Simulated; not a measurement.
# Angle-resolved view of monolayer GaS, part 2 of 3

Aim: the bands that angle-resolved photoemission would see on monolayer GaS, and the vacuum level.

DFT, PBEsol, plane-wave PAW, default files, scalar-relativistic (the session's first sound run).

So far, gap on the k-mesh (eV): step 2 (the crystal that the slab is cut from) 1.46.

### Step 4. Bands by layer

The main run: bands along the zone's path, the projected DOS and the planar potential.

Contents of input.yaml:

```yaml
crystal:
  lattice:
    - [3.5850000002, 0.0, 0.0]
    - [-1.7925000001, 3.1047010728, 0.0]
    - [0.0, 0.0, 19.65]
  atoms:
    - { symbol: S, position: [0.6666666667, 0.3333333333, 0.6163244512] }
    - { symbol: Ga, position: [0.3333333333, 0.6666666667, 0.5617081184] }
    - { symbol: Ga, position: [0.3333333333, 0.6666666667, 0.4382918816] }
    - { symbol: S, position: [0.6666666667, 0.3333333333, 0.3836755488] }
kpoints:
  mp_grid: { grid: [12, 12, 1] }
scf:
  occupations: { method: fermi_dirac, width: 0.02 }
  n_extra_bands: 8
hamiltonian:
  xc: pbesol
  pseudopotentials: { kind: paw }
output:
  forces: true
  write_potential: true
  volumetric_format: []
  efg: { contact_densities: true }
  dos:
    projected: true
    de: 0.05
    e_range: [-30, 12]
    method: { smearing: { sigma: 0.12, scheme: gaussian } }
  eigenstates:
    kpoints:
      - [0.33333333, 0.33333333, 0.0]
      - [0.31666667, 0.31666667, 0.0]
      - [0.3, 0.3, 0.0]
      - [0.28333333, 0.28333333, 0.0]
      - [0.26666667, 0.26666667, 0.0]
      - [0.25, 0.25, 0.0]
      # [... 40 more points ...]
      - [0.36666667, 0.26666667, 0.0]
      - [0.35, 0.3, 0.0]
    e_range: [-8.0, 6.0]
    unfold:
      supercell_matrix: [[1, 0, 0], [0, 1, 0], [0, 0, 1]]
      layers:
        axis: 3
        edges: [0.180113, 0.442024, 0.557976, 0.558349, 0.819887]
```

Launch:

```
dft run input.yaml --threads 4 --pin off --max-ram 10240MiB --backend cpu --events-out ev --progress --plain --runs-dir out
```

Numbers of over 12 decimals in the logs are rounded to 6 here.

The program printed:

```text
[...]
Crystal: 4 atoms, lattice volume = 218.711 Å³
Basis set: ecut = 420 eV, 4187 PW (Γ), exchange–correlation on 48×48×270 points (8 copies of the dense FFT grid, shifted against one another)
Bands: 27, of which v1, the nominal top of the filled ones, is band 19 counted from 1 (18 counted from 0)
Symmetry: 12 space group operations
[...]
k-points: 19 of 144 (time reversal used)
[...]
SCF iter   1: F=—  HF=-9258.821658 eV  |F-HF|=—  |Δ(HF+E_count)|=         —  Δρ=3.43e-3  dr2=4.86e-2  ethr=1.77e-3  ⟨swp⟩=7.3  Hψ=2706  notcnv=0
[...]
SCF iter   8: F=-9258.809772 eV  HF=-9258.809772 eV  |F-HF|=5.58e-10  |Δ(HF+E_count)|=   1.33e-7  Δρ=3.31e-7  dr2=2.47e-10  ethr=6.56e-11  ⟨swp⟩=10.5  Hψ=3471  notcnv=0
SCF 1 converged in 8 iterations: F = -9258.809772 eV  dr2 = 2.47e-10
[...]
SCF converged after 8 iterations
an eigenvalue changed by more than its tolerance at an iteration that met the thresholds in force, so the SCF went on 1 time: the last check found none over its tolerance
Free energy (F): -9258.809772 eV
[...]
Internal energy: -9258.809772 eV  (E = F + TS)
E sigma→0 (E₀):  -9258.809772 eV
Fermi energy:    -0.357196 eV
[...]
--- Forces (eV/Å), atoms counted from 1 ---
  atom   1  S      0.00000000     0.00000000     0.05174871
  atom   2  Ga     0.00000000    -0.00000000     0.03074242
  atom   3  Ga     0.00000000    -0.00000000    -0.03074242
  atom   4  S      0.00000000     0.00000000    -0.05174871
  max |Σ_I F_I| component: 9.25e-17 eV/Å
[...]
atom   1  S  V_zz =    -6.100491   η = 0.0000   by run symmetry: allowed
            electrostatic potential = -1624.378845 V   contact ρ = 19702.199209 e/Å³
  atom   2  Ga V_zz =    -7.997055   η = 0.0000   by run symmetry: allowed
            electrostatic potential = -4121.053056 V   contact ρ = 187048.312527 e/Å³
  atom   3  Ga V_zz =    -7.997055   η = 0.0000   by run symmetry: allowed
            electrostatic potential = -4121.053056 V   contact ρ = 187048.312527 e/Å³
  atom   4  S  V_zz =    -6.100491   η = 0.0000   by run symmetry: allowed
            electrostatic potential = -1624.378845 V   contact ρ = 19702.199209 e/Å³
--- Band table (eV; the first three rows and the last of 19) ---
  k-point 0: bands = [... 15 lower, -2.4801, -2.3736, -2.3736, -1.6831, 0.9604, 1.9457, 3.6798, 3.6798, ... 4 higher]
  k-point 1: bands = [... 15 lower, -2.8701, -2.5967, -2.4763, -1.6104, 1.3818, 2.3364, 3.3455, 3.8244, ... 4 higher]
  k-point 2: bands = [... 15 lower, -3.6931, -2.8872, -2.7351, -1.5739, 1.9528, 2.1934, 3.6125, 4.1324, ... 4 higher]
  k-point 18: bands = [... 15 lower, -5.4582, -3.8461, -3.1703, -2.9928, 1.0731, 2.3859, 3.4094, 4.1928, ... 4 higher]
```

Elapsed: 11 s, on 4 threads of Arm Neoverse V1, shared host; peak memory 0.56 GiB.

Numbers from this step:

- free energy: -9258.8098 eV
- Fermi energy: -0.3572 eV
- gap on the k-mesh: 2.399 eV
- share of occupied states in no projected shell: 0.0037 of the occupied states in the window
- ionisation potential, upper face: 6.222 eV
- upper vacuum level less the lowest empty level (Kohn–Sham affinity): 3.822 eV
- ionisation potential, lower face: 6.222 eV

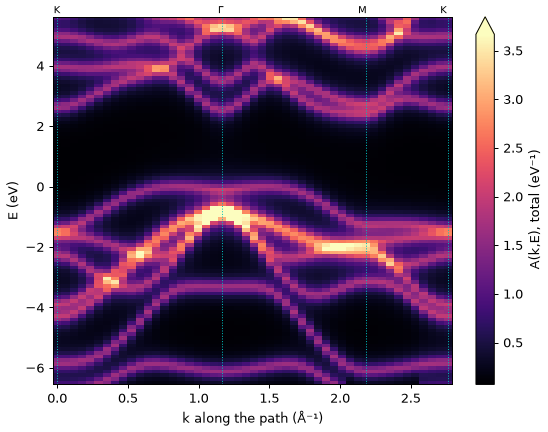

A(k,E), total over k along the path and E. Zero: valence-band maximum.

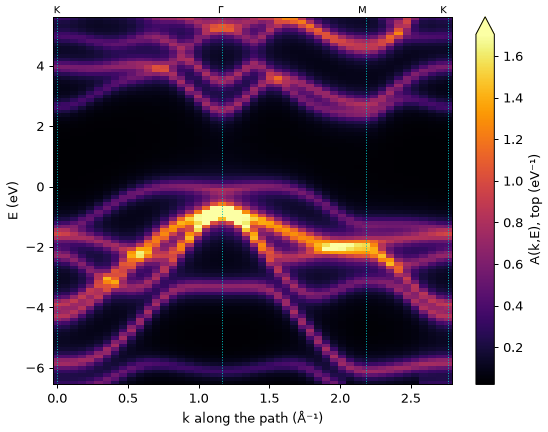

A(k,E), top over k along the path and E. Zero: valence-band maximum.

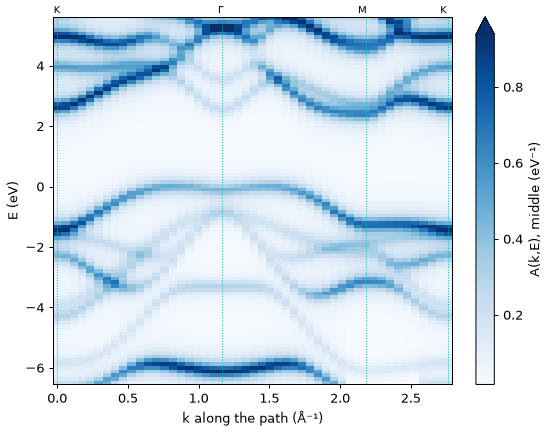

A(k,E), middle over k along the path and E. Zero: valence-band maximum.

Peaks of A(k,E) at the labelled points: for each region the eleven nearest the zero at most, each over 6 % of that point's highest, and the highest may be left out; weight and spread sum the levels within three half widths or 0.3 eV, so near peaks share levels. Peaks of the spectral function, the first 40 of 66 rows:

```
point  weight on  E (eV)  A (1/eV)  weight near the peak  rms spread of levels (eV)
    K      total   -5.83     1.723                     1                          0
    K      total   -4.29     1.964                     2                      0.211
    K      total   -3.91     1.968                     2                      0.211
    K      total   -2.27     1.858                     1                          0
    K      total   -1.53     2.794                     2                      0.089
    K      total    2.65     1.657                     1                          0
    K      total    3.95     1.714                     1                          0
    K      total    4.97     1.763                     1                          0
    K        top   -5.83     0.771                 0.454                          0
    K        top   -4.29     0.831                 0.875                       0.21
    K        top   -3.91     0.881                 0.875                       0.21
    K        top   -2.27     0.702                  0.38                          0
    K        top   -1.57     0.968                 0.658                      0.083
    K        top    2.65     0.365                 0.216                          0
    K        top    3.95     0.581                 0.346                          0
    K        top    4.97     0.384                 0.204                          0
    K     middle   -5.85     0.178                 0.091                          0
    K     middle   -4.31       0.3                 0.247                        0.2
    K     middle   -3.93     0.204                 0.247                        0.2
    K     middle   -2.27      0.45                 0.238                          0
    K     middle   -1.43     1.031                  0.68                      0.067
    K     middle    2.65     0.923                 0.566                          0
    K     middle    3.95     0.547                 0.305                          0
    K     middle    4.97     0.992                  0.59                          0
    Γ      total   -6.11     1.614                     1                          0
    Γ      total   -3.31     1.652                     1                          0
    Γ      total   -0.85     6.076                     4                      0.053
    Γ      total   -0.13     2.067                     1                          0
    Γ      total    2.53     1.725                     1                          0
    Γ      total    3.51     1.754                     1                          0
    Γ      total    5.25     3.617                     3                      0.278
    Γ        top   -6.11     0.333                 0.203                          0
    Γ        top   -3.31     0.674                 0.407                          0
    Γ        top   -0.85     2.875                 1.902                      0.053
    Γ        top   -0.13     0.808                 0.366                          0
    Γ        top    2.53     0.743                 0.432                          0
    Γ        top    3.51     0.766                 0.442                          0
    Γ        top    5.25     1.164                 0.917                      0.272
    Γ     middle   -6.11     0.944                 0.592                          0
    Γ     middle   -3.33     0.299                 0.182                          0
```

The DOS has structure finer than the step of the table below, so its rows give means over 2 eV, whole bins alone (the curve runs from -16.3 to 6.09 eV). Peaks (eV: height): total -14.1: 40.2, -2.3: 4.93, 5.8: 5.51; S 3p -3.4: 2.52, -2.9: 1.91, -2.3: 3.83, -1.8: 3.86; Ga 4p -3.4: 1.20, 3.1: 1.18, 4.9: 2.54, 5.6: 2.74; S 3s -14.4: 1.41, -11.6: 2.59, -5.9: 0.446; Ga 4s -6.7: 1.21, -5.9: 1.54, -3.4: 0.328, 3.9: 1.40.

Table of DOS by E, zero at the valence-band maximum; means over each step; values in states/eV/cell:

```
E (eV)   total     S 3p   Ga 4p     S 3s    Ga 4s    Ga 3d
   -14    10.2   0.0412  0.0720    0.298   0.0610     9.69
   -12    1.83   0.0244   0.327     1.10    0.129    0.250
   -10       0        0       0   5.4e-6        0        0
    -8  0.0152  0.00591  9.8e-4   2.1e-4  0.00793   6.6e-5
    -6    1.59    0.608   0.206    0.116    0.639  0.00810
    -4    1.43    0.844   0.359   0.0709    0.134  0.00802
    -2    3.17     2.39   0.610   0.0469   0.0783   0.0219
     0   0.792    0.520   0.181  0.00644   0.0644  0.00398
     2   0.579    0.171   0.242   0.0444   0.0713  0.00250
     4    2.09    0.525   0.712    0.117    0.499  0.00368
```

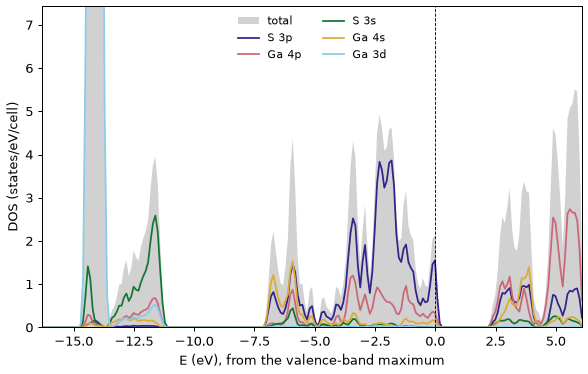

DOS, plotted against E. The peaks of deep states run off the scale.

Simulated valence spectra by photon energy, shown to 13 eV, since a deeper line would dwarf them at some energies; the 100 % can be that line's tail at the edge; this run's widths, added to any smearing of the DOS itself: Gaussian 0.15 eV, Lorentzian 0.1 eV plus 0.03 an eV of depth. The intensity by binding energy, zero at the valence-band maximum; values in % of the maximum within 13 eV:

```csv
binding energy (eV),21.2 eV,100 eV,1486.7 eV,5414.7 eV,8047.8 eV
0,33.1,13.1,15.0,13.8,13.3
2,98.2,38.7,39.6,28.3,24.2
4,18.9,8.76,12.5,14.3,14.5
6,28.7,16.7,38.9,68.1,76.5
8,0.805,3.44,3.76,3.09,3.07
10,0.231,7.40,7.70,5.11,4.63
12,-,53.0,80.4,87.4,87.0
```

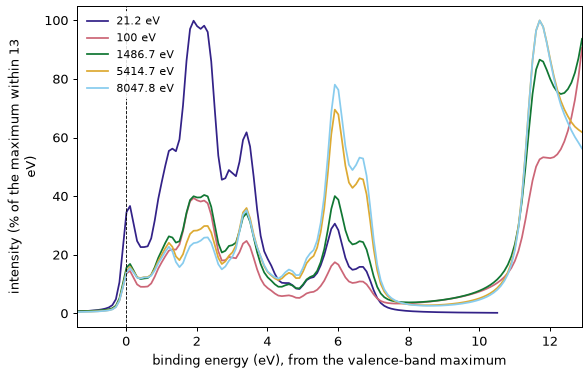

Intensity against binding energy.

Maxima picked by a test of local sharpness, so broad peaks and shoulders can be missing; peaks within 0.45 eV of a curve's cut are left out. Valence peaks, by row, the first 40 of 44 rows:

```csv
photon energy (eV),binding energy (eV),height (% of the maximum within 13 eV),main shell,its share (%)
21.2,6.687,16.05,S 3p,93.62
21.2,5.887,30.67,S 3p,85.8
21.2,3.387,62.08,S 3p,87.13
21.2,2.937,49.21,S 3p,88.84
21.2,2.237,98.34,S 3p,93.32
21.2,1.887,100,S 3p,94.87
21.2,1.287,56.55,S 3p,88.93
21.2,0.08726,37.52,S 3p,92.39
100,14.09,1096,Ga 3d,99.63
100,6.637,10.96,S 3p,51.24
100,5.937,17.52,S 3p,55.94
100,3.387,24.87,S 3p,81.69
100,2.937,19.42,S 3p,84.57
100,2.237,38.55,S 3p,89.41
100,1.887,39.42,S 3p,90.39
100,0.08726,14.81,S 3p,87.94
1487,14.09,907.6,Ga 3d,98.53
1487,11.74,86.83,S 3s,57.86
1487,6.637,24.77,Ga 4s,59.44
1487,5.937,40.44,Ga 4s,45.69
1487,4.637,9.957,Ga 4s,30.63
1487,3.387,34.45,S 3p,49.49
1487,2.237,40.56,S 3p,71.31
1487,1.937,39.97,S 3p,74.46
1487,1.237,26.58,S 3p,58.95
1487,0.08726,17.16,S 3p,63.69
5415,14.09,273.5,Ga 3d,92.08
5415,11.74,100,S 3s,81.64
5415,6.637,46.47,Ga 4s,82.61
5415,5.937,70.42,Ga 4s,68.4
5415,4.637,13.92,Ga 4s,57.13
5415,3.387,36.3,Ga 4s,33.29
5415,2.287,30.07,S 3p,48.34
5415,1.237,24.23,Ga 4s,33.3
5415,0.08726,16.08,Ga 4s,44.36
8048,14.14,168.5,Ga 3d,85.38
8048,11.74,100,S 3s,84.5
8048,6.637,53.62,Ga 4s,86.54
8048,5.937,79.07,Ga 4s,73.63
8048,4.637,15.04,Ga 4s,63.9
```

From the valence-band maximum. Planar mean, electrostatic potential against z:

```
z (Å)  planar mean, electrostatic potential (eV)
    0                                       6.22
    1                                       6.22
    2                                       6.22
    3                                       6.22
    4                                       6.22
    5                                       6.21
    6                                       5.87
    7                                      -1.11
    8                                      -7.79
    9                                      -2.95
   10                                       2.47
   11                                      -4.62
   12                                      -6.66
   13                                       3.49
   14                                       6.10
   15                                       6.22
   16                                       6.22
   17                                       6.22
   18                                       6.22
   19                                       6.22
```

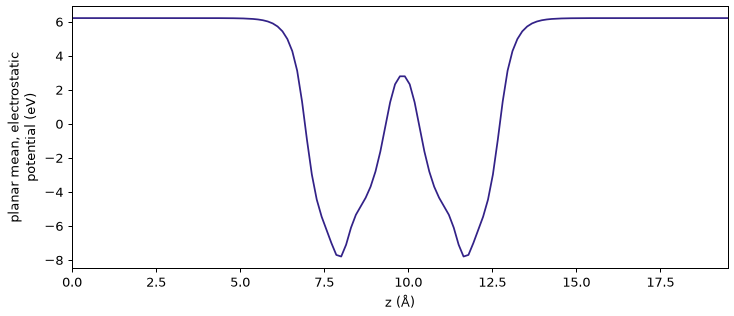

Planar mean, electrostatic potential, plotted against z.

The intensity has structure finer than the step of the table below, so its rows give means over 1 eV, whole bins alone (the curve runs from -16.3 to 1.39 eV). Peaks (eV: height): S K-beta -2.0: 99.9; S K-beta, E along x -5.9: 32.5, -2.1: 84.5; S K-beta, E along y -5.9: 32.5, -2.1: 84.5; S K-beta, E along z -2.0: 133; S L2,3 -14.4: 30.1, -11.7: 99.9, -6.0: 15.6.

Shapes are the site's partial DOS without matrix elements, which overweights lines from ligand s bands. Intensity against emission energy less the core level's binding energy, zero at the valence-band maximum; means over each step; 7 of 10 lines; values in % of the unpolarised maximum:

| emission energy less the core level's binding energy (eV) | S K-beta | S K-beta, E along x | S K-beta, E along y | S K-beta, E along z | S L2,3 | Ga K-beta valence | Ga K-beta valence, E along x |
| --- | --- | --- | --- | --- | --- | --- | --- |
| -15 | 0.967 | 0.881 | 0.881 | 1.14 | 10.2 | 12.3 | 13.3 |
| -14 | 1.86 | 1.89 | 1.89 | 1.81 | 21.2 | 20.3 | 21.7 |
| -13 | 1.38 | 1.46 | 1.46 | 1.20 | 36.0 | 31.8 | 34.5 |
| -12 | 1.41 | 1.56 | 1.56 | 1.11 | 80.9 | 40.6 | 47.4 |
| -11 | 1.01 | 1.10 | 1.10 | 0.830 | 30.3 | 28.9 | 34.5 |
| -10 | 1.06 | 1.18 | 1.18 | 0.813 | 3.48 | 16.0 | 17.6 |
| -9 | 1.56 | 1.81 | 1.81 | 1.06 | 1.45 | 12.4 | 11.9 |
| -8 | 3.21 | 3.99 | 3.99 | 1.63 | 0.961 | 14.9 | 12.2 |
| -7 | 12.1 | 16.2 | 16.2 | 3.81 | 2.75 | 25.2 | 17.4 |
| -6 | 23.4 | 29.8 | 29.8 | 10.4 | 11.1 | 40.2 | 24.8 |
| -5 | 18.4 | 23.1 | 23.1 | 8.96 | 3.94 | 45.7 | 35.9 |
| -4 | 32.9 | 35.2 | 35.2 | 28.2 | 4.66 | 69.1 | 65.6 |
| -3 | 63.8 | 60.8 | 60.8 | 69.7 | 5.29 | 96.1 | 94.7 |
| -2 | 92.4 | 79.5 | 79.5 | 118 | 4.24 | 96.3 | 92.2 |
| -1 | 53.5 | 48.3 | 48.3 | 64.0 | 1.63 | 77.7 | 55.6 |
| 0 | 25.6 | 12.1 | 12.1 | 52.7 | 0.491 | 46.1 | 25.3 |

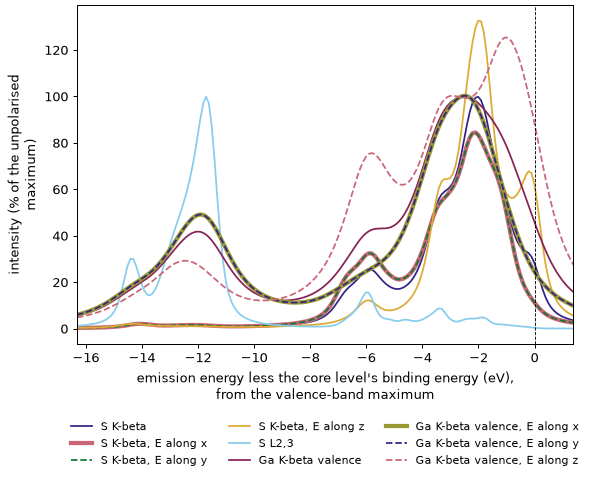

Intensity against emission energy less the core level's binding energy.

Window up to 6.1 eV. Shell moments, by row:

```
element  shell  occupied states an atom  centre of occupied part (eV)  rms width of occupied part (eV)  centre up to the window's top (eV)  rms width up to the window's top (eV)
      S     3s                    1.634                        -11.23                            3.035                              -9.212                                  5.947
      S     3p                    4.434                        -2.843                            2.115                              -1.484                                  3.412
     Ga     4s                    1.114                        -6.382                            3.381                              -2.521                                  5.665
     Ga     4p                    1.756                         -4.98                            4.298                              0.3062                                  5.717
     Ga     3d                    9.987                           -14                            0.823                              -13.99                                 0.9829
```

Shapes are the site's partial DOS without matrix elements, which overweights lines from ligand s bands. Emission peaks, by row:

```
                        line  energy (eV)  height (%)
                    S K-beta       -5.887       25.78
                    S K-beta       -2.037         100
         S K-beta, E along x       -5.887       32.58
         S K-beta, E along x       -2.137       84.62
         S K-beta, E along y       -5.887       32.58
         S K-beta, E along y       -2.137       84.62
         S K-beta, E along z       -5.937       12.27
         S K-beta, E along z       -1.987       133.1
         S K-beta, E along z      -0.1873          68
                      S L2,3       -14.39       30.48
                      S L2,3       -11.69         100
                      S L2,3       -5.987       15.88
                      S L2,3       -3.387       8.878
           Ga K-beta valence       -11.99       41.85
           Ga K-beta valence       -2.487         100
Ga K-beta valence, E along x       -11.89        49.2
Ga K-beta valence, E along x       -2.487       100.3
Ga K-beta valence, E along y       -11.89        49.2
Ga K-beta valence, E along y       -2.487       100.3
Ga K-beta valence, E along z       -12.49       29.29
Ga K-beta valence, E along z       -5.837       75.65
Ga K-beta valence, E along z       -2.937       100.3
Ga K-beta valence, E along z       -1.037       125.5
                    Ga L3-N1       -12.59       22.66
                    Ga L3-N1       -6.087         100
                    Ga L3-N1       -3.537        28.3
                    Ga L3-N1       -1.037       19.21
```

The spectra weight each projected shell by its atomic cross section (Dirac–Hartree–Slater) and angular factor, for linear light with the analyser at 54.7° from the polarisation. Broadening, on top of any smearing of the DOS itself: a Gaussian of 0.15 eV and a Lorentzian of 0.1 eV plus 0.03 times the binding energy (full widths), Fermi edge at 300 K. Each atom is damped by exp[−depth/(λ cos θ)], θ = 0° from the normal, λ from the universal curve. Curves are cut 10 eV under the photon energy, above any shell that the free atom's threshold puts out of reach, or at the lower edge of the window: 10.6 eV at 21.2 eV, 16.3 eV at 100 eV, 16.3 eV at 1486.7 eV, 16.3 eV at 5414.7 eV and 16.3 eV at 8047.8 eV. Dipole terms alone, which is rough above 3 keV; no background, satellites or final-state effects.

Share of each shell in the spectrum's area (%), by photon energy:

```
shell  21.2 eV  100 eV  1486.7 eV  5414.7 eV  8047.8 eV
 S 3s      0.0     2.3        8.7       27.7       34.2
 S 3p     90.8     6.8        6.2        6.1        5.2
Ga 4s      0.2     0.5        3.5       17.8       25.6
Ga 4p      9.0     0.2        2.0        4.5        4.8
Ga 3d      0.0    90.2       79.6       43.8       30.2
```

Regions along c: top from 11.0 to 16.1 Å, middle from 8.7 to 11.0 Å. The top region's edge passes close to a layer, so the weights are only a guide.

States with weight above 0.08 nearest the zero at K of the zone, within the window kept, -6.8 to 5.6 eV (levels that the program groups as degenerate share a row):

```
E (eV)  weight, total  weight, top  weight, middle
 -6.73           1.00         0.34            0.31
 -5.83           1.00         0.45            0.09
 -4.31           1.00         0.42            0.16
 -3.89           1.00         0.46            0.08
 -2.28           1.00         0.38            0.24
 -1.60           1.00         0.44            0.12
 -1.42           1.00         0.22            0.56
  2.64           1.00         0.22            0.57
  3.96           1.00         0.35            0.30
  4.98           1.00         0.20            0.59
```

States with weight above 0.08 nearest the zero at Γ of the zone, within the window kept, -6.8 to 5.6 eV (levels that the program groups as degenerate share a row):

| E (eV) | weight, total | weight, top | weight, middle |
| --- | --- | --- | --- |
| -6.11 | 1.00 | 0.20 | 0.59 |
| -3.32 | 1.00 | 0.41 | 0.18 |
| -0.91 | 2.00 | 0.94 | 0.11 |
| -0.80 | 2.00 | 0.96 | 0.08 |
| -0.11 | 1.00 | 0.37 | 0.27 |
| 2.53 | 1.00 | 0.43 | 0.13 |
| 3.52 | 1.00 | 0.44 | 0.12 |
| 5.25 | 2.00 | 0.64 | 0.72 |

States with weight above 0.08 nearest the zero at M of the zone, within the window kept, -6.8 to 5.6 eV (levels that the program groups as degenerate share a row):

```csv
E (eV),"weight, total","weight, top","weight, middle"
-6.10,1.00,0.45,0.09
-3.15,1.00,0.31,0.39
-2.25,1.00,0.45,0.10
-2.01,1.00,0.47,0.06
-1.87,1.00,0.43,0.13
-1.27,1.00,0.27,0.46
2.40,1.00,0.31,0.38
2.74,1.00,0.41,0.17
4.54,1.00,0.37,0.26
4.77,1.00,0.35,0.29
```

The largest force component on a free atom is 0.052 eV/Å, a little over the usual target of 0.03 eV/Å.

[end of part 2 of 3]

[Logs are printed without paths, hosts, clocks, repeated set-up lines and the standing remarks that a program may print on its own settings, such as how far it seeks lower states.]

[Hosts, paths, dates, database ids (printed as entryN), source tags and the programs' standing remarks are cut or masked in the printed files.]

[Maps of the electrostatic potential energy from the program leave out the sawtooth potential of an applied field or a dipole correction, so their vacuum need not be flat; work functions include it.]
